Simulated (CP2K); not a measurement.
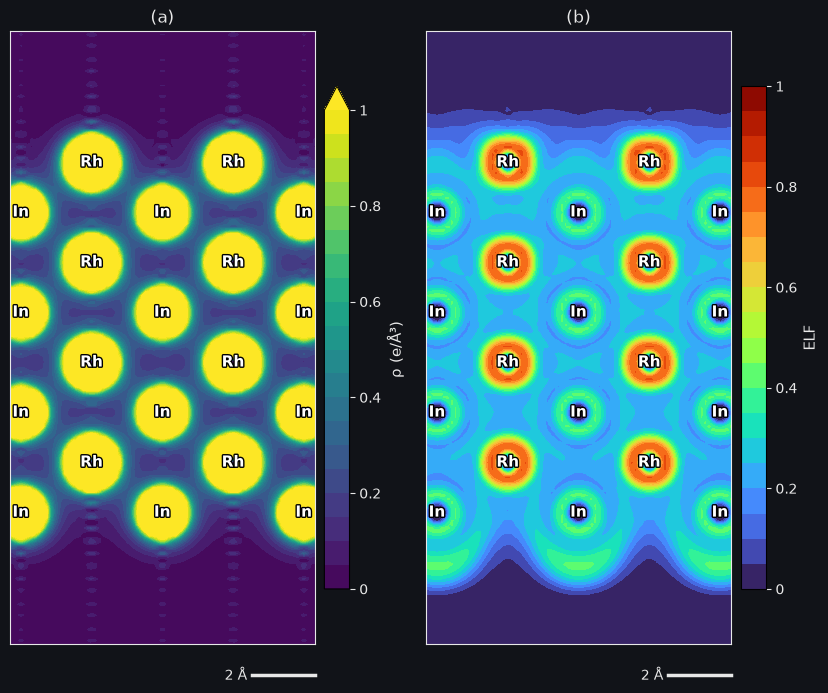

*InRh (slab). (a) valence charge density (pseudo); (b) ELF on the (11̄0) plane of the calculation cell, a cut from vacuum to vacuum.*

Not relaxed (largest force 1.5 eV/Å).

All numbers below come from CP2K 2026.2, Kohn-Sham DFT of a periodic cell, PBE, GTH-PBE with UZH-TZVP basis.

The density is the valence pseudo-density of a pseudopotential calculation; it isn't the true density close to the nuclei.

Question: What do the fields say about this system?

Answer:
- Atoms in the plane: In and Rh.
- In–Rh (2.77 Å): ρ at the midpoint is about 0.3 e/Å³; the ELF is about 0.25 at the midpoint; no shared electron pair shows on this line.
- The density dies away to nearly zero in the vacuum.
- The features right at Rh lie inside the core regions, where the map follows smoothed inner orbitals and isn't to be read closely.

The CP2K run behind this took 4.2 min (wall time) on 2 MPI ranks of Arm Neoverse V1. The command was `OMP_NUM_THREADS=1 mpirun -n 2 cp2k.psmp -i inrh_workfunction.inp -o inrh_workfunction.out`. The host was shared with other jobs, which can slow a run.
